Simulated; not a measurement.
# Bands, cutoff and cost in G0W0 for MgSiN2 (Pna2_1)

How do accuracy and time trade against each other in G0W0 on MgSiN2 (Pna2_1)?

Calculated with an electronic-structure code; G0W0 on LDA, plane waves, PAW; PAW set soft_1.

## (1) Set-up

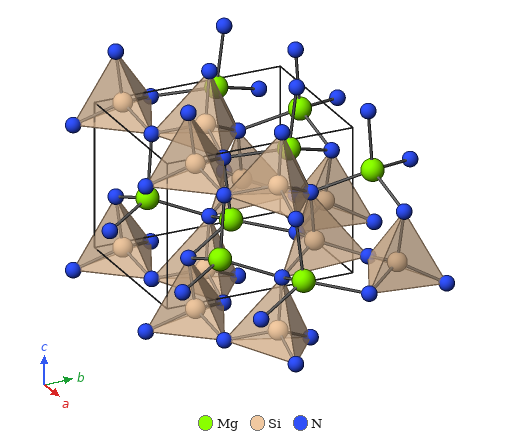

The starting structure, seen from a free direction (magnesium green, silicon light orange, nitrogen blue). 2×1×1 cells are drawn. Some periodic images of atoms are drawn too.

As a file:

```cif
data_structure
_symmetry_space_group_name_H-M 'Pna2_1'
_symmetry_Int_Tables_number 33
_cell_length_a 5.2708
_cell_length_b 6.4692
_cell_length_c 4.9840
_cell_angle_alpha 90.000
_cell_angle_beta 90.000
_cell_angle_gamma 90.000
_cell_volume 169.94
loop_
_atom_site_label
_atom_site_type_symbol
_atom_site_symmetry_multiplicity
_atom_site_Wyckoff_symbol
_atom_site_fract_x
_atom_site_fract_y
_atom_site_fract_z
_atom_site_occupancy
Mg1 Mg 4 a 0.08448 0.62255 0.98660 1
Si1 Si 4 a 0.06930 0.12490 0.00000 1
N1 N 4 a 0.04855 0.09562 0.34720 1
N2 N 4 a 0.10859 0.65527 0.41020 1
```

The cell and positions come from the Crystallography Open Database and are kept as given unless a step says otherwise.

## (2) 153 empty bands, screening to 54 eV

Now the one-shot GW correction: screening in the RPA, then the self-energy of the levels asked for. This step takes PAW set soft_1 files.

Contents of input.yaml:

```yaml
crystal:
  lattice:
    - [5.27078, 0.0, 0.0]
    - [0.0, 6.46916, 0.0]
    - [0.0, 0.0, 4.98401]
  atoms:
    - { symbol: Mg, position: [0.08448, 0.62255, 0.9866] }
    - { symbol: Mg, position: [0.91552, 0.37745, 0.4866] }
    - { symbol: Mg, position: [0.41552, 0.12255, 0.4866] }
    - { symbol: Mg, position: [0.58448, 0.87745, 0.9866] }
    - { symbol: Si, position: [0.0693, 0.1249, 0.0] }
    - { symbol: Si, position: [0.9307, 0.8751, 0.5] }
    - { symbol: Si, position: [0.4307, 0.6249, 0.5] }
    - { symbol: Si, position: [0.5693, 0.3751, 0.0] }
    - { symbol: "N", position: [0.04855, 0.09562, 0.3472] }
    - { symbol: "N", position: [0.95145, 0.90438, 0.8472] }
    - { symbol: "N", position: [0.45145, 0.59562, 0.8472] }
    - { symbol: "N", position: [0.54855, 0.40438, 0.3472] }
    - { symbol: "N", position: [0.10859, 0.65527, 0.4102] }
    - { symbol: "N", position: [0.89141, 0.34473, 0.9102] }
    - { symbol: "N", position: [0.39141, 0.15527, 0.9102] }
    - { symbol: "N", position: [0.60859, 0.84473, 0.4102] }
kpoints:
  mp_grid: { grid: [4, 2, 4] }
hamiltonian:
  xc: lda
  pseudopotentials: { kind: paw, paw: { folder: soft_1 }, xc_functional: pbe }
scf:
  occupations: { method: fixed }
gw:
  n_empty_bands: 153
  ecut_chi: 54
  qp_bands: [v4, c4]
  qp_kpoints: band_edges
  screening: { model: contour_deformation }
```

Launch:

```console
dft run input.yaml --threads 3 --pin off --max-ram 92160MiB --backend cuda --events-out ev --progress --plain --runs-dir out --devices 1 --max-vram 13GiB
```

Numbers of over 12 decimals in the logs are rounded to 6 here.

Log:

```text
GPUs: using 1 of 1 available (devices: 1).
Engine: dft, x86_64-unknown-linux-gnu
Pseudopotentials: kind: paw
Pseudopotential: Mg, paw, valence charge 10, recommended cutoff 420 eV (normal), soft_1/Mg.paw
Pseudopotential: Si, paw, valence charge 4, recommended cutoff 420 eV (normal), soft_1/Si.paw
Pseudopotential: N, paw, valence charge 5, recommended cutoff 420 eV (normal), soft_1/N.paw
Functional definition: SPW92
  exchange = slater_x
  correlation = pw_c
device memory: the entry about to start is reckoned to put 3.1 GiB on a device that reports 42.8 GiB free (of which the cap on the GPU budget leaves the run 13.0 GiB)
GPU FFT provider: cuFFT
GPU libraries: cuBLAS 13.8.2, cuFFT 12.4.0, cuSOLVER 12.3.4
Crystal: 16 atoms, lattice volume = 169.942 Å³
Basis set: ecut = 420 eV, 3341 PW (Γ)
Bands: 64, of which v1, the nominal top of the filled ones, is band 48 counted from 1 (47 counted from 0)
Symmetry: 4 space group operations
Space group: Pna21 (ITA 33), of the structure as read, at distance tolerance 5.5e-5 Å
k-points: 18 of 32 (time reversal used)
Non-local potential: Mg, projectors of the file, l = 0: 3, l = 1: 2, l = 2: 1
Non-local potential: Si, projectors of the file, l = 0: 2, l = 1: 2, l = 2: 1
Non-local potential: N, projectors of the file, l = 0: 2, l = 1: 2, l = 2: 1
PAW form: soft (Blöchl's): semilocal exchange-correlation on the pseudo side does not see the compensation charge
PAW frozen core: Mg, regenerated for the run's functional, and the local potential with it (the file was generated under x = pbe(κ = 0.804, μ = 0.219515), c = pbe(β = 0.066725))
PAW frozen core: Si, regenerated for the run's functional, and the local potential with it (the file was generated under x = pbe(κ = 0.804, μ = 0.219515), c = pbe(β = 0.066725))
PAW frozen core: N, regenerated for the run's functional, and the local potential with it (the file was generated under x = pbe(κ = 0.804, μ = 0.219515), c = pbe(β = 0.066725))
PAW one-centre angular grid: Mg, 110 points (default); XC on 64 Gauss nodes
PAW one-centre angular grid: Si, 110 points (default); XC on 64 Gauss nodes
PAW one-centre angular grid: N, 110 points (default); XC on 64 Gauss nodes
Initial density: superposition of atomic densities (chi_scale 0.1, normalization cell, long waves kept (reshape's long-wave potential 0.02 eV rms))
Initial wavefunctions: pseudopotential atomic-orbital guess
GPU buffer pool allocated for 58320 grid points (all kernels)
GPU transforms: local potential and band sums: pruned to the plane-wave sphere, on 36×45×36
Functional: x = slater, c = lda
SCF iter   1: F=—  HF=-13061.453530 eV  |F-HF|=—  |Δ(HF+E_count)|=         —  Δρ=1.16e-1  dr2=2.56e1  ethr=3.10e-3  ⟨swp⟩=5.0  Hψ=4239  notcnv=0  defer=239
preconditioner: auto → Resta (q_TF=auto, 2.481 Å⁻¹)  ε∞=3.6  [insulator: Δε(μ)=5.051 eV  Ē_g=14.147 eV  n_scr=38 (ndim 8)  ℏωp=22.8 eV  f_vac=0.000  ε∞_Penn≈3.6]
SCF iter   2: F=—  HF=-13054.028705 eV  |F-HF|=—  |Δ(HF+E_count)|=    7.42e0  Δρ=4.36e-2  dr2=2.16e0  ethr=3.10e-3  ⟨swp⟩=3.8  Hψ=2705  notcnv=0  defer=241
SCF iter   3: F=—  HF=-13053.511461 eV  |F-HF|=—  |Δ(HF+E_count)|=   5.17e-1  Δρ=2.02e-2  dr2=5.19e-1  ethr=2.25e-3  ⟨swp⟩=2.0  Hψ=1066  notcnv=0  defer=240
SCF iter   4: F=—  HF=-13053.386043 eV  |F-HF|=—  |Δ(HF+E_count)|=   1.25e-1  Δρ=2.01e-3  dr2=6.75e-3  ethr=5.40e-4  ⟨swp⟩=2.7  Hψ=1448  notcnv=0  defer=249
SCF iter   5: F=—  HF=-13053.386411 eV  |F-HF|=—  |Δ(HF+E_count)|=   3.67e-4  Δρ=8.57e-4  dr2=9.96e-4  ethr=7.03e-6  ⟨swp⟩=2.7  Hψ=1857  notcnv=0  defer=250
SCF iter   6: F=—  HF=-13053.386550 eV  |F-HF|=—  |Δ(HF+E_count)|=   1.40e-4  Δρ=5.34e-4  dr2=4.74e-4  ethr=1.04e-6  ⟨swp⟩=2.0  Hψ=1591  notcnv=0  defer=250
SCF iter   7: F=—  HF=-13053.386440 eV  |F-HF|=—  |Δ(HF+E_count)|=   1.10e-4  Δρ=6.60e-5  dr2=4.61e-6  ethr=4.94e-7  ⟨swp⟩=2.0  Hψ=1486  notcnv=0  defer=210
SCF iter   8: F=—  HF=-13053.386441 eV  |F-HF|=—  |Δ(HF+E_count)|=   8.77e-7  Δρ=1.36e-5  dr2=2.13e-7  ethr=4.80e-9  ⟨swp⟩=2.0  Hψ=1721  notcnv=0  defer=173
SCF iter   9: F=-13053.386441 eV  HF=-13053.386441 eV  |F-HF|=1.37e-9  |Δ(HF+E_count)|=   6.61e-9  Δρ=2.52e-6  dr2=1.09e-8  ethr=1.04e-10  ⟨swp⟩=14.4  Hψ=5289  notcnv=0
SCF 1 converged in 9 iterations: F = -13053.386441 eV  dr2 = 1.09e-8
  greatest PAW one-centre occupation: 1.000 electrons in one spin orbital (limit 2), on the Mg atom at site 1 (counted from 0), in its partial waves of l = 1
device memory: the entry about to start is reckoned to put 3.9 GiB (of the 4.0 GiB reckoned in all, the device holds 0.1 GiB already) on a device that reports 40.0 GiB free (of which the cap on the GPU budget leaves the run 12.9 GiB)
NSCF: frozen V_eff on 18 k-points
the band table was solved once the SCF had ended and its energy, with any forces and stress, was formed, with the checks that follow a solve (4616 applications of the Hamiltonian). They found nothing against the state; the energy, forces and stress were not computed again (output.eigenvalues in the input reference)
device memory: the entry about to start is reckoned to put 4.6 GiB on a device that reports 40.0 GiB free (of which the cap on the GPU budget leaves the run 13.0 GiB)
NSCF: frozen V_eff on 18 k-points
G₀W₀ screening: q 1/18
[... further progress lines ...]
SCF converged after 9 iterations
Free energy (F): -13053.386441 eV
Harris-Foulkes:  -13053.386441 eV  (|F-HF|=1.37e-9)
Internal energy: -13053.386441 eV  (E = F + TS)
E sigma→0 (E₀):  -13053.386441 eV
Fermi energy:    7.632073 eV
--- Per-component energies (eV) ---
  E_band       = -1169.467440
  E_kinetic    = 1518.040811
  E_local      = -8067.975583  (includes V_loc(G=0)·N_el)
  E_nonlocal   = 1158.379219
  E_hartree    = 2760.872811
  E_xc         = -815.124495
  E_vxc        = -948.734697  (∫ρ·V_xc dr)
  E_paw        = -4009.399677  (= ΣΔE_a)
  E_vpaw       = -350.930767  (= ΣTr[D̂ρ^β])
  E_aug_tail   = 0.006647  (compensation charges beyond the density's cutoff)
  E_ewald      = -5599.765767
  E_core_change = 1.579593  (= ΣΔE_core)
  E_smearing   = -0.000000  (= −TS)
  E_closure    = 0.000000  (closes the sum)
  Σ components = -13053.386441   (vs F -13053.386441, Δ=0.00e0)
--- Band table (eV; the first three rows and the last of 18) ---
  k-point 0: bands = [... 44 lower, 6.9966, 7.0464, 7.1405, 7.1929, 11.7602, 12.9347, 13.0918, 13.4924, ... 12 higher]
  k-point 1: bands = [... 44 lower, 6.8006, 6.8788, 6.9572, 7.3726, 12.4943, 12.5185, 13.0579, 13.9928, ... 12 higher]
  k-point 2: bands = [... 44 lower, 6.9519, 6.9519, 7.1929, 7.1929, 12.8536, 12.8536, 13.4776, 13.4776, ... 12 higher]
  k-point 17: bands = [... 44 lower, 7.1985, 7.1985, 7.2453, 7.2453, 12.9404, 12.9404, 13.7559, 13.7559, ... 12 higher]
--- G₀W₀: contour deformation, 6 samples at zero and on the imaginary axis and 1 off it, 32 q-points, 153 empty bands' worth ---
  eigenvalues of the whole cell's RPA ε∞ on this k-mesh (on a slab, of 1 + 4πα/V) = 4.2788, 4.2884, 4.3391; static W/v taken at q = 0 is 0.232586
  bands read: the sum over 201 bands ends inside a degenerate multiplet in 12 slots, whose members it reads at an even weight; the widest, k=14: bands 201 to 204 (counted from 1) at 1/4 each
  gw.qp_kpoints: band_edges: 18 of 18 stored k-points solved, in 1 pass; an edge of the gap read off the rows below is read off those points alone
    ik  band        ε_KS         Σx   Σc(E_QP)       V_xc       Z   E_QP_lin       E_QP  E_QP is
     0    45      6.9966   -21.6281     3.6767   -17.8346  0.7892     6.8797     6.8799  root
     0    46      7.0464   -21.4726     3.7625   -17.4890  0.7857     6.8249     6.8254  root
     0    47      7.1405   -21.7227     3.6950   -17.9232  0.7894     7.0359     7.0360  root
     0    48      7.1929   -21.1496     3.6727   -17.2507  0.7867     6.9661     6.9666  root
     0    49     11.7602    -9.4990    -3.7526   -14.3718  0.8238    12.8899    12.8804  root
     0    50     12.9347    -6.6300    -3.8488   -11.7584  0.8252    14.2280    14.2142  root
     0    51     13.0918    -6.0008    -4.0055   -11.2668  0.8275    14.3658    14.3523  root
     0    52     13.4924    -5.8372    -4.0448   -11.1530  0.8268    14.7776    14.7634  root
     1    45      6.8006   -21.2508     3.7600   -17.2535  0.7859     6.5628     6.5634  root
     1    46      6.8788   -21.2511     3.7396   -17.2575  0.7850     6.6241     6.6248  root
     1    47      6.9572   -21.5079     3.6976   -17.6613  0.7885     6.8081     6.8083  root
     1    48      7.3726   -21.1110     3.6400   -17.2717  0.7871     7.1730     7.1734  root
     1    49     12.4943    -6.4408    -3.8890   -11.5274  0.8302    13.7034    13.6920  root
     1    50     12.5185    -9.4323    -3.7706   -14.4471  0.8198    13.7753    13.7627  root
     1    51     13.0579    -6.5331    -3.9052   -11.7214  0.8256    14.3551    14.3411  root
     1    52     13.9928    -6.5209    -4.0838   -11.9691  0.8199    15.3751    15.3572  root
     2    45      6.9519   -21.4118     3.7130   -17.5035  0.7871     6.7561     6.7565  root
     2    46      6.9519   -21.4118     3.7130   -17.5035  0.7871     6.7561     6.7565  root
     2    47      7.1929   -20.7615     3.5914   -16.9416  0.7870     6.9639     6.9644  root
     2    48      7.1929   -20.7615     3.5914   -16.9416  0.7870     6.9639     6.9644  root
     2    49     12.8536    -6.8657    -3.8601   -11.9804  0.8258    14.1213    14.1082  root
     2    50     12.8536    -6.8657    -3.8601   -11.9804  0.8258    14.1213    14.1082  root
     2    51     13.4776    -8.2222    -4.0738   -13.6356  0.8207    14.8333    14.8172  root
     2    52     13.4776    -8.2222    -4.0738   -13.6356  0.8207    14.8333    14.8172  root
[...]
17    45      7.1985   -21.3188     3.6929   -17.4277  0.7873     6.9999     7.0003  root
    17    46      7.1985   -21.3188     3.6929   -17.4277  0.7873     6.9999     7.0003  root
    17    47      7.2453   -20.9891     3.6289   -17.1479  0.7871     7.0325     7.0330  root
    17    48      7.2453   -20.9891     3.6289   -17.1479  0.7871     7.0325     7.0330  root
    17    49     12.9404    -6.6976    -3.9289   -11.9019  0.8270    14.2294    14.2158  root
    17    50     12.9404    -6.6976    -3.9289   -11.9019  0.8270    14.2294    14.2158  root
    17    51     13.7559    -7.0447    -4.0065   -12.3605  0.8203    15.0812    15.0651  root
    17    52     13.7559    -7.0447    -4.0065   -12.3605  0.8203    15.0812    15.0651  root
```

It took 21 s on 1 × NVIDIA H100 80GB HBM3 (shared by 6 runs) with 3 threads of AMD EPYC 7R13 (Zen 3), shared host; peak memory 1.4 GiB; 25 s of CPU time.

The column dr2 measures how far the density is from self-consistency, as an energy; F and HF (Harris–Foulkes) agree once it is small.

This step gave:

| Property | Result |
| --- | --- |
| bands summed | 201 |
| RPA ε∞ on this mesh (eigenvalues) | 4.279, 4.288, 4.339 |
| plane waves in the screening matrix | 141 |
| q-points in the mesh | 32 |
| G0W0 gap on the mesh | 5.385 eV |
| k of the valence top | 0, -0.5, -0.5 |
| k of the conduction bottom | 0, 0, 0 |
| starting gap on the mesh | 4.128 eV |
| Z at the valence top | 0.7879 |
| Z at the conduction bottom | 0.8238 |
| least direct G0W0 gap on the computed points | 5.844 eV |

The gap on the mesh goes from 4.13 eV to 5.38 eV, a correction of +1.26 eV. Between the two edge states, bare exchange in place of the xc potential would open the gap by 8.64 eV, and correlation takes back 7.39 eV.

## (3) 433 empty bands, screening to 108 eV

Another rung: the empty bands reach about as high as the screening cutoff, so the two stay in balance.

Edit input.yaml of step 2 so:

```diff
@@ -30,4 +30,4 @@
 gw:
-  n_empty_bands: 153
-  ecut_chi: 54
+  n_empty_bands: 433
+  ecut_chi: 108
   qp_bands: [v4, c4]
```

Log:

```text
GPUs: using 1 of 1 available (devices: 1).
[...]
GPU FFT provider: cuFFT
GPU libraries: cuBLAS 13.8.2, cuFFT 12.4.0, cuSOLVER 12.3.4
Crystal: 16 atoms, lattice volume = 169.942 Å³
Basis set: ecut = 420 eV, 3341 PW (Γ)
Bands: 64, of which v1, the nominal top of the filled ones, is band 48 counted from 1 (47 counted from 0)
Symmetry: 4 space group operations
[...]
k-points: 18 of 32 (time reversal used)
[...]
GPU buffer pool allocated for 58320 grid points (all kernels)
[...]
SCF iter   1: F=—  HF=-13061.453530 eV  |F-HF|=—  |Δ(HF+E_count)|=         —  Δρ=1.16e-1  dr2=2.56e1  ethr=3.10e-3  ⟨swp⟩=5.0  Hψ=4239  notcnv=0  defer=239
[...]
SCF iter   9: F=-13053.386441 eV  HF=-13053.386441 eV  |F-HF|=1.37e-9  |Δ(HF+E_count)|=   6.61e-9  Δρ=2.52e-6  dr2=1.09e-8  ethr=1.04e-10  ⟨swp⟩=14.4  Hψ=5289  notcnv=0
SCF 1 converged in 9 iterations: F = -13053.386441 eV  dr2 = 1.09e-8
[...]
NSCF: frozen V_eff on 18 k-points
[...]
G₀W₀ screening: q 1/18
[... further progress lines ...]
SCF converged after 9 iterations
Free energy (F): -13053.386441 eV
[...]
Internal energy: -13053.386441 eV  (E = F + TS)
E sigma→0 (E₀):  -13053.386441 eV
Fermi energy:    7.632073 eV
[...]
--- Band table (eV; the first three rows and the last of 18) ---
  k-point 0: bands = [... 44 lower, 6.9966, 7.0464, 7.1405, 7.1929, 11.7602, 12.9347, 13.0918, 13.4924, ... 12 higher]
  k-point 1: bands = [... 44 lower, 6.8006, 6.8788, 6.9572, 7.3726, 12.4943, 12.5185, 13.0579, 13.9928, ... 12 higher]
  k-point 2: bands = [... 44 lower, 6.9519, 6.9519, 7.1929, 7.1929, 12.8536, 12.8536, 13.4776, 13.4776, ... 12 higher]
  k-point 17: bands = [... 44 lower, 7.1985, 7.1985, 7.2453, 7.2453, 12.9404, 12.9404, 13.7559, 13.7559, ... 12 higher]
[...]
0    45      6.9966   -21.6281     3.2015   -17.8346  0.7827     6.4014     6.4047  root
     0    46      7.0464   -21.4726     3.3287   -17.4890  0.7789     6.3872     6.3916  root
     0    47      7.1405   -21.7227     3.2166   -17.9232  0.7829     6.5544     6.5575  root
     0    48      7.1929   -21.1496     3.2467   -17.2507  0.7798     6.5364     6.5406  root
     0    49     11.7602    -9.4990    -3.9254   -14.3718  0.8176    12.7139    12.7076  root
     0    50     12.9347    -6.6300    -4.1482   -11.7584  0.8224    13.9226    13.9149  root
     0    51     13.0918    -6.0008    -4.2921   -11.2668  0.8253    14.0735    14.0658  root
     0    52     13.4924    -5.8372    -4.3378   -11.1530  0.8248    14.4786    14.4705  root
[...]
17    49     12.9404    -6.6976    -4.2103   -11.9019  0.8245    13.9422    13.9343  root
    17    50     12.9404    -6.6976    -4.2103   -11.9019  0.8245    13.9422    13.9343  root
    17    51     13.7559    -7.0447    -4.2890   -12.3605  0.8172    14.7920    14.7827  root
    17    52     13.7559    -7.0447    -4.2890   -12.3605  0.8172    14.7920    14.7827  root
```

The job ended after 30 s (1 × NVIDIA H100 80GB HBM3 (shared by 6 runs) with 3 threads; peak memory 2.1 GiB).

This step gave:

```yaml
bands_summed: 481
rpa_eps_infinity_on_this_mesh_eigenvalues: 4.210, 4.221, 4.270
plane_waves_in_the_screening_matrix: 439
q_points_in_the_mesh: 32
g0w0_gap_on_the_mesh: 5.665 eV
k_of_the_valence_top: 0, -0.5, -0.5
k_of_the_conduction_bottom: 0, 0, 0
starting_gap_on_the_mesh: 4.128 eV
z_at_the_valence_top: 0.7804
z_at_the_conduction_bottom: 0.8176
least_direct_g0w0_gap_on_the_computed_points: 6.150 eV
```

Against the run with 4×2×4 mesh, 153 empty bands, screening to 54 eV, PAW set soft_1 files, the gap moves by +0.28 eV.

## (4) 931 empty bands, screening to 180 eV

Edit input.yaml of step 3 so:

```diff
@@ -30,4 +30,4 @@
 gw:
-  n_empty_bands: 433
-  ecut_chi: 108
+  n_empty_bands: 931
+  ecut_chi: 180.0
   qp_bands: [v4, c4]
```

Log:

```text
GPUs: using 1 of 1 available (devices: 1).
[...]
GPU FFT provider: cuFFT
GPU libraries: cuBLAS 13.8.2, cuFFT 12.4.0, cuSOLVER 12.3.4
Crystal: 16 atoms, lattice volume = 169.942 Å³
Basis set: ecut = 420 eV, 3341 PW (Γ)
Bands: 64, of which v1, the nominal top of the filled ones, is band 48 counted from 1 (47 counted from 0)
Symmetry: 4 space group operations
[...]
k-points: 18 of 32 (time reversal used)
[...]
0    52     13.4924    -5.8372    -4.4377   -11.1530  0.8243    14.3770    14.3706  root
[...]
17    49     12.9404    -6.6976    -4.3243   -11.9019  0.8237    13.8265    13.8204  root
    17    50     12.9404    -6.6976    -4.3243   -11.9019  0.8237    13.8265    13.8204  root
    17    51     13.7559    -7.0447    -4.4187   -12.3605  0.8159    14.6600    14.6530  root
    17    52     13.7559    -7.0447    -4.4187   -12.3605  0.8159    14.6600    14.6530  root
[key lines of the parts left out:]
SCF converged after 9 iterations
Free energy (F): -13053.386441 eV
Fermi energy:    7.632073 eV
```

Run time: 78 s. Hardware: 1 × NVIDIA H100 80GB HBM3 (shared by 6 runs) with 3 threads; peak memory 4.2 GiB; 2 min of CPU time.

Numbers from this step:

```
bands summed                                 : 979
RPA ε∞ on this mesh (eigenvalues)            : 4.194, 4.203, 4.251
plane waves in the screening matrix          : 931
G0W0 gap on the mesh                         : 5.775 eV
k of the valence top                         : 0, -0.5, -0.5
k of the conduction bottom                   : 0, 0, 0
starting gap on the mesh                     : 4.128 eV
least direct G0W0 gap on the computed points : 6.259 eV
```

Against the run with 4×2×4 mesh, 433 empty bands, screening to 108 eV, PAW set soft_1 files, the gap moves by +0.11 eV.

[end of part 1 of 2]

[Paths, hosts, dates, memory and timing lines, banners, echoed tables and standing remarks are left out of the program output.]

[Logs are printed without paths, hosts, clocks, repeated set-up lines and the standing remarks that a program may print on its own settings, such as how far it seeks lower states.]

[Runs of the session that timed out or met a known fault of the program may be left out.]

[Cells called generated may have been cut or substituted from an entry of the Crystallography Open Database or the Materials Project.]

[Hosts, paths, dates, database ids (printed as entryN), source tags and the programs' standing remarks are cut or masked in the printed files.]
